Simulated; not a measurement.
# GaH₆NOSi: Born-Oppenheimer dynamics

Aim: follow GaH₆NOSi for 30 steps with a Langevin thermostat (300 K) and see how far bonds stretch and how energy moves between motion and potential.

Program: an electronic-structure code, Gaussian basis. Level of theory: PBE/def2-SVP with D4 dispersion. These are calculated values, not measurements.

**1. The geometry**

An earlier PBE0-D4 in a triple-zeta def2 set relaxation fixed the geometry.

SMILES `[NH2][GaH][O][SiH3]`, 10 atoms, charge 0, spin multiplicity 1.

Atoms are counted from 1 here; the program's logs count them from 0.

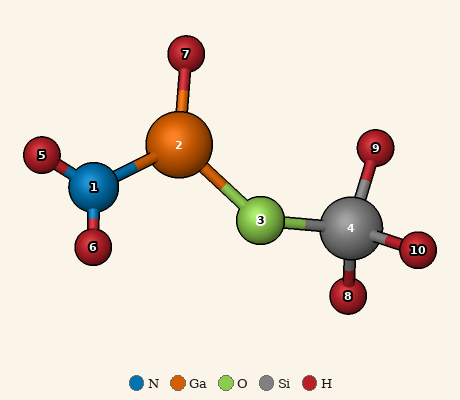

The structure; nitrogen blue, gallium orange, oxygen green, silicon grey, hydrogen red; atoms are numbered from 1 in the order of the file.

**2. The run**

in.yaml

```yaml
crystal:
  periodic: [false, false, false]
  atoms:
    - {symbol: N, position_ang: [-1.227092, 1.567245, -1.569174]}
    - {symbol: Ga, position_ang: [0.185020, 0.600040, -1.009852]}
    - {symbol: O, position_ang: [-0.157619, -0.269718, 0.511693]}
    - {symbol: Si, position_ang: [0.569631, -1.281182, 1.554719]}
    - {symbol: H, position_ang: [-1.239125, 2.128139, -2.402208]}
    - {symbol: H, position_ang: [-2.097230, 1.598185, -1.066295]}
    - {symbol: H, position_ang: [1.563389, 0.483529, -1.704388]}
    - {symbol: H, position_ang: [-0.190167, -2.557819, 1.647596]}
    - {symbol: H, position_ang: [1.964266, -1.600544, 1.128161]}
    - {symbol: H, position_ang: [0.628918, -0.667865, 2.909748]}
basis:
  gaussian: {orbitals: def2-SVP}
hamiltonian: {xc: {name: PBE}, dispersion: d4}
md: {timestep: 0.5 fs, n_steps: 30, ensemble: nvt_langevin, temperature: 300, initial_velocities: maxwell_boltzmann, friction: 0.01, seed: 661}
```

Command:

```console
dft run in.yaml --threads 4 --pin off --events-out ev --progress --plain --max-ram 10444MiB
```

The program printed (excerpt; [...] marks lines left out):

```text
Functional definition: PBE
  name "PBE"
  cite "Perdew, Burke & Ernzerhof, Phys. Rev. Lett. 77, 3865 (1996) doi:10.1103/PhysRevLett.77.3865"
  parent pbe
[...]
1214 factors; their error is unknown
[...]
mean field -63864.05924146 eV, -2346.9608885096 hartree, gradient 1.7e-5 eV, S^2 0.000000; 0 other end points of the search recorded, 0 dependent functions left out
[...]
reference -63864.05928605 eV, -2346.9608901482 hartree; 33, 33 occupied and 75, 75 virtual orbitals, 1214 factors
md step     0: t =     0.00 fs  T =   270.0 K  F+E_penalty+E_count = -63864.25851639 eV  E_kin = 0.349002 eV  (26 SCF iters)
[...]
md step     7: t =     3.50 fs  T =   171.2 K  F+E_penalty+E_count = -63864.10437925 eV  E_kin = 0.221329 eV  (29 SCF iters, 3 dispersion substeps)
[...]
md step    14: t =     7.00 fs  T =   176.2 K  F+E_penalty+E_count = -63864.12872566 eV  E_kin = 0.227820 eV  (30 SCF iters, 3 dispersion substeps)
[...]
md step    21: t =    10.50 fs  T =   135.0 K  F+E_penalty+E_count = -63864.08947046 eV  E_kin = 0.174501 eV  (30 SCF iters, 3 dispersion substeps)
[...]
md step    28: t =    14.00 fs  T =   163.5 K  F+E_penalty+E_count = -63864.11075048 eV  E_kin = 0.211318 eV  (30 SCF iters, 3 dispersion substeps)
[...]
md step    29: t =    14.50 fs  T =   195.6 K  F+E_penalty+E_count = -63864.13619955 eV  E_kin = 0.252792 eV  (30 SCF iters, 3 dispersion substeps)
[...]
md step    30: t =    15.00 fs  T =   206.1 K  F+E_penalty+E_count = -63864.14826760 eV  E_kin = 0.266359 eV  (28 SCF iters, 3 dispersion substeps)
Total energy: -63864.14831255 eV, -2346.9641618116 hartree
Atom 0 at    -1.217355     1.627759    -1.512492 Å, force     0.218255     0.241380    -0.999142 eV/Å
Atom 1 at     0.181040     0.589263    -1.030146 Å, force     0.266568     0.234280    -0.429322 eV/Å
Atom 2 at    -0.172862    -0.225632     0.509785 Å, force    -0.126300    -0.798529     0.716514 eV/Å
Atom 3 at     0.566178    -1.290350     1.576535 Å, force     0.414921     1.159403    -0.147807 eV/Å
Atom 4 at    -1.217191     1.859550    -2.521727 Å, force    -0.319745     0.157699     0.575204 eV/Å
Atom 5 at    -2.135019     1.690364    -1.076973 Å, force    -0.110894    -0.100957     0.007193 eV/Å
Atom 6 at     1.504442     0.620682    -1.895164 Å, force    -0.175270    -0.177822     0.263071 eV/Å
Atom 7 at    -0.096580    -2.580961     1.830602 Å, force    -0.515758    -0.415151    -0.089580 eV/Å
Atom 8 at     1.928479    -1.591651     1.041750 Å, force     0.318715    -0.169289     0.019503 eV/Å
Atom 9 at     0.692519    -0.559052     2.887374 Å, force     0.029507    -0.131014     0.084365 eV/Å
Dipole moment:    -0.134657     0.070047    -0.335547 e Å
```

Wall time 28 s (4 threads of Arm Neoverse V2, shared host).

**3. The trajectory**

Every 2 steps, with energies from the start:

| time (fs) | T (K) | potential (meV) | N1–H6 (Å) |
| --- | --- | --- | --- |
| 0.0 | 270 | 0.0 | 1.005 |
| 1.0 | 268 | 23.8 | 1.039 |
| 2.0 | 210 | 100.3 | 1.068 |
| 3.0 | 160 | 154.9 | 1.081 |
| 4.0 | 177 | 136.2 | 1.069 |
| 5.0 | 209 | 82.8 | 1.038 |
| 6.0 | 216 | 77.1 | 1.002 |
| 7.0 | 176 | 129.8 | 0.979 |
| 8.0 | 120 | 179.7 | 0.975 |
| 9.0 | 123 | 176.1 | 0.994 |
| 10.0 | 150 | 161.6 | 1.028 |
| 11.0 | 117 | 183.7 | 1.056 |
| 12.0 | 110 | 213.2 | 1.070 |
| 13.0 | 125 | 202.5 | 1.066 |
| 14.0 | 163 | 147.8 | 1.047 |
| 15.0 | 206 | 110.2 | 1.018 |

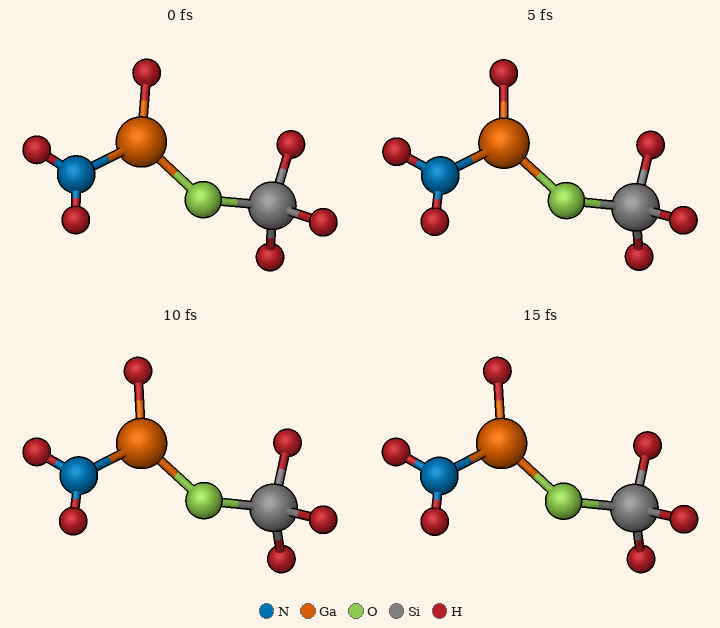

Four frames; sticks are those of the first frame.

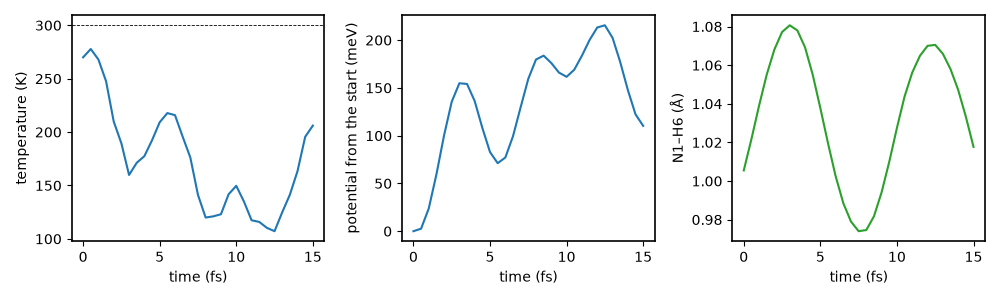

Temperature (the set value dashed), potential energy and the bond that swings most.

Positions (Å) and forces (eV/Å) at 15.0 fs:

```xyz
10

N    -1.217    1.628   -1.512    0.218    0.241   -0.999
Ga    0.181    0.589   -1.030    0.267    0.234   -0.429
O    -0.173   -0.226    0.510   -0.126   -0.799    0.717
Si    0.566   -1.290    1.577    0.415    1.159   -0.148
H    -1.217    1.860   -2.522   -0.320    0.158    0.575
H    -2.135    1.690   -1.077   -0.111   -0.101    0.007
H     1.504    0.621   -1.895   -0.175   -0.178    0.263
H    -0.097   -2.581    1.831   -0.516   -0.415   -0.090
H     1.928   -1.592    1.042    0.319   -0.169    0.020
H     0.693   -0.559    2.887    0.030   -0.131    0.084
```

**4. Outcome**

| quantity | value |
| --- | --- |
| length | 30 steps of 0.5 fs |
| temperature, first and last frame | 270, 206 K |
| temperature, second half | mean 138 K, from 107 to 206 K |
| swing of the potential | 216 meV |
| range of N1–H6 | 0.974 to 1.081 Å |

In words: The temperature starts at 270 K and ranges from 107 to 278 K; in so small a system it swings widely. N1–H6 swings most, by 0.11 Å; no bond breaks. A run of 15 fs gives no averages.
